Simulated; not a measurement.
**Run report: MgO, single-point calculation**

The run: single-point calculation of MgO (Fm-3m, 2 atoms in the cell). Method and program: DFT, PBE, PAW, plane waves, scalar-relativistic, no spin polarisation.

The structure derives from an entry of the Crystallography Open Database. It belongs to a series of runs on one base structure; here: direct minimisation. Figures and captions count atoms from 1; the log counts them from 0 in places.

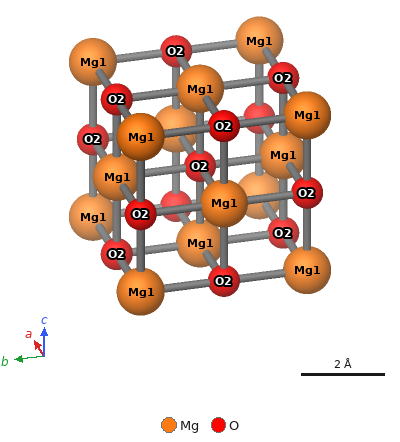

The structure as given in the input (ball-and-stick view of the cell 4 times as large as that of the calculation, set on its symmetry axes, seen at an oblique angle; atoms are numbered from 1 in the order of the input). An atom can appear more than once, as a periodic image.

## The input
```yaml
crystal:
  lattice:
    - [0.0, 2.111, 2.111]
    - [2.111, 0.0, 2.111]
    - [2.111, 2.111, 0.0]
  atoms:
    - { symbol: Mg, position: [0.0, 0.0, 0.0] }
    - { symbol: O, position: [0.5, 0.5, 0.5] }
hamiltonian:
  xc: pbe
  pseudopotentials: { kind: paw }
basis:
  ecutwfc: 420
kpoints:
  mp_grid: { grid: [8, 8, 8] }
scf:
  occupations: { method: fermi_dirac, width: 0.1 }
  lower_state_search: "off"
  algorithm: direct_min
  max_iter: 150
output:
  forces: true
  stress: true
```

Machine: 2 threads of Arm Neoverse V1, 24 GiB of memory available, shared host.

Run as:
```bash
dft run input.yaml --threads 2 --pin off --max-ram 5120MiB --backend cpu --events-out ev --progress --plain --runs-dir out
```

## Log
```
Engine: dft, aarch64-unknown-linux-gnu
Pseudopotentials: kind: paw
Pseudopotential: Mg, paw, valence charge 10, recommended cutoff 420 eV (normal), Mg.paw
Pseudopotential: O, paw, valence charge 6, recommended cutoff 420 eV (normal), O.paw
Functional definition: PBE
  parameter kappa = 0.804
  parameter beta = 0.06672455060314922
  exchange = pbe_x(kappa = kappa, mu = beta*pi^2/3)
  correlation = pbe_c(beta = beta)
Crystal: 2 atoms, lattice volume = 18.815 Å³
Basis set: ecut = 420 eV, 339 PW (Γ), exchange–correlation on 40×40×40 points (8 copies of the dense FFT grid, shifted against one another)
Bands: 12, of which v1, the nominal top of the filled ones, is band 8 counted from 1 (7 counted from 0)
Symmetry: 48 space group operations
Space group: Fm-3m (ITA 225), of the structure as read, at distance tolerance 2.7e-5 Å
k-points: 29 of 512
Non-local potential: Mg, projectors of the file, l = 0: 3, l = 1: 2, l = 2: 1
Non-local potential: O, projectors of the file, l = 0: 2, l = 1: 2, l = 2: 1
PAW form: soft (Blöchl's): semilocal exchange-correlation on the pseudo side does not see the compensation charge
PAW one-centre angular grid: Mg, 110 points (default); XC on 64 Gauss nodes
PAW one-centre angular grid: O, 110 points (default); XC on 64 Gauss nodes
Initial density: superposition of atomic densities (neutral atoms: chi_scale 0, normalization atom), corrected by the library's trained network
Initial wavefunctions: pseudopotential atomic-orbital guess
Functional: x = pbe(κ = 0.804, μ = 0.2195149727645171), c = pbe(β = 0.06672455060314922)
SCF iter   1: F=—  HF=-2494.133990 eV  |F-HF|=—  |Δ(HF+E_count)|=         —  Δρ=5.28e-4  dr2=7.23e-6  ethr=1.77e-3  ⟨swp⟩=7.8  Hψ=1569  notcnv=0
preconditioner: auto → none  [insulator: Δε(μ)=4.674 eV  Ē_g=18.461 eV  σ=0.100 eV  W_gap=1.00  n_scr=8 (ndim 8)  ℏωp=24.2 eV  f_vac=0.000  D(μ)=0.00/eV (n_scr^D=0)  ε∞_Penn≈2.7]
iter 2 solved again at ethr=3.48e-9 eV; its pass at ethr=4.52e-8 eV (dr2=5.57e-7 eV) is discarded
SCF iter   2: F=—  HF=-2494.134212 eV  |F-HF|=—  |Δ(HF+E_count)|=   2.22e-4  Δρ=8.37e-5  dr2=5.41e-7  ethr=3.48e-9  ⟨swp⟩=2.0  Hψ=1605  notcnv=0
SCF iter   3: F=—  HF=-2494.134212 eV  |F-HF|=—  |Δ(HF+E_count)|=   2.40e-8  Δρ=2.18e-5  dr2=4.55e-8  ethr=3.38e-9  ⟨swp⟩=3.0  Hψ=688  notcnv=0
SCF iter   4: F=-2494.134212 eV  HF=-2494.134212 eV  |F-HF|=8.55e-11  |Δ(HF+E_count)|=   1.36e-8  Δρ=9.26e-7  dr2=4.50e-11  ethr=2.84e-10  ⟨swp⟩=2.0  Hψ=580  notcnv=0
SCF 1 converged in 4 iterations: F = -2494.134212 eV  dr2 = 4.50e-11
  Residual-converged pass: ⟨swp⟩=3.0  Hψ=678  notcnv=0  max |occ|·‖R‖ = 6.6e-6 eV (tolerance 6.7e-6 eV)  dr2=2.19e-11  dr2_onsite=4.57e-11  max |Δocc| = 2.4e-16
  greatest PAW one-centre occupation: 1.000 electrons in one spin orbital (limit 2), on the Mg atom at site 0 (counted from 0), in its partial waves of l = 0
```

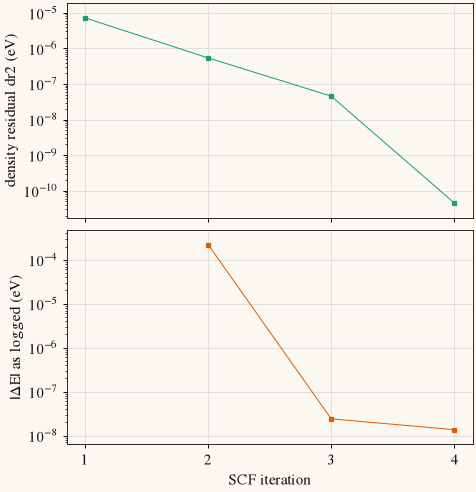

Convergence of the self-consistent field: density residual dr2 and size of the energy change against the SCF iteration. The residual falls at every step.

```
SCF converged after 4 iterations
Stability not checked: this state was not tested for a lower state beside it, because a direct minimisation reached the state, and no test of it is asked (direct_minimisation; see scf.lower_state_search)
Free energy (F): -2494.134212 eV
Harris-Foulkes:  -2494.134212 eV  (|F-HF|=8.55e-11)
Internal energy: -2494.134212 eV  (E = F + TS)
E sigma→0 (E₀):  -2494.134212 eV
Fermi energy:    10.515763 eV
--- Per-component energies (eV) ---
  E_band       = -294.011750
  E_kinetic    = 255.648456
  E_local      = -1606.869541  (includes V_loc(G=0)·N_el)
  E_nonlocal   = 142.797525
  E_hartree    = 555.947164
  E_xc         = -105.228011
  E_vxc        = -134.846627  (∫ρ·V_xc dr)
  E_paw        = -450.100622  (= ΣΔE_a)
  E_vpaw       = -62.638584  (= ΣTr[D̂ρ^β])
  E_aug_tail   = 0.002519  (compensation charges beyond the density's cutoff)
  E_ewald      = -1286.331702
  E_smearing   = -0.000000  (= −TS)
  E_closure    = -0.000000  (closes the sum)
  Σ components = -2494.134212   (vs F -2494.134212, Δ=0.00e0)
--- Forces (eV/Å), atoms counted from 1 ---
  atom   1  Mg     0.00000000     0.00000000     0.00000000
  atom   2  O      0.00000000    -0.00000000    -0.00000000
  max |Σ_I F_I| component: 2.00e-29 eV/Å
--- Stress (GPa, compression-positive) ---
        3.506486       0.000000       0.000000
        0.000000       3.506486       0.000000
        0.000000       0.000000       3.506486
  P = ⅓ Tr σ = 3.5065 GPa (35.065 kbar)
--- Band table (eV; the first three rows and the last of 29) ---
  k-point 0: bands = ["-64.2738", "-30.9957", "-30.9957", "-30.9957", "-9.1689", "8.0476", "8.0476", "8.0476", "12.7222", "23.8283", "23.8283", "23.8283"]
  k-point 1: bands = ["-64.2726", "-31.0081", "-30.9969", "-30.9969", "-9.0026", "7.0984", "7.9459", "7.9459", "13.6356", "22.1452", "24.1812", "24.1812"]
  k-point 2: bands = ["-64.2697", "-31.0379", "-30.9999", "-30.9999", "-8.5719", "5.4091", "7.7126", "7.7126", "15.0869", "20.5900", "24.6651", "24.6651"]
  k-point 28: bands = ["-64.2627", "-31.0452", "-31.0452", "-31.0257", "-7.5890", "5.1372", "5.1372", "6.2955", "19.6608", "19.6608", "20.1442", "23.4944"]
```

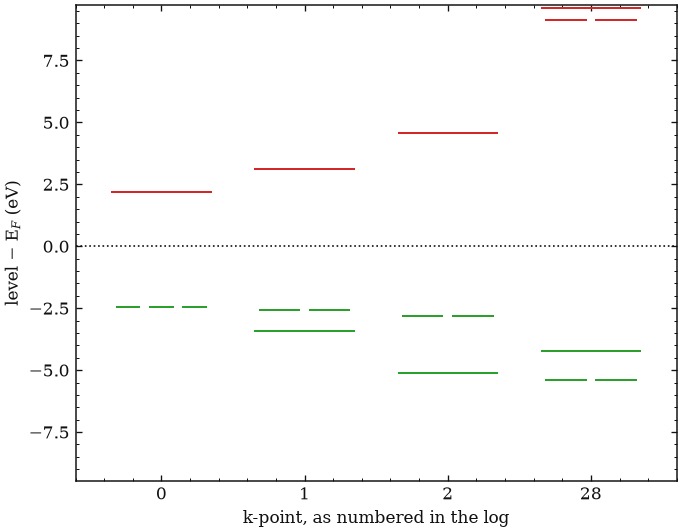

Kohn–Sham levels near the Fermi level (dotted) at the few k-points that the log prints; levels within 0.02 eV of each other stand side by side. Among these points the highest filled and lowest empty levels are 4.67 eV apart, which is the gap on the mesh.

## Summary

| quantity | value |
| --- | --- |
| outcome | converged |
| space group (tolerance 0.01 Å) | Fm-3m (225) |
| electrons treated | 16 |
| free energy | −2494.1342 eV |
| Fermi energy | 10.516 eV |
| gap on the k-point mesh | 4.67 eV |
| pressure | 3.51 GPa |
| largest force (length of the vector) | under 0.001 eV/Å |
| wall time | 0.65 s (CPU time 1.1 s) |
| peak memory | 0.25 GiB |
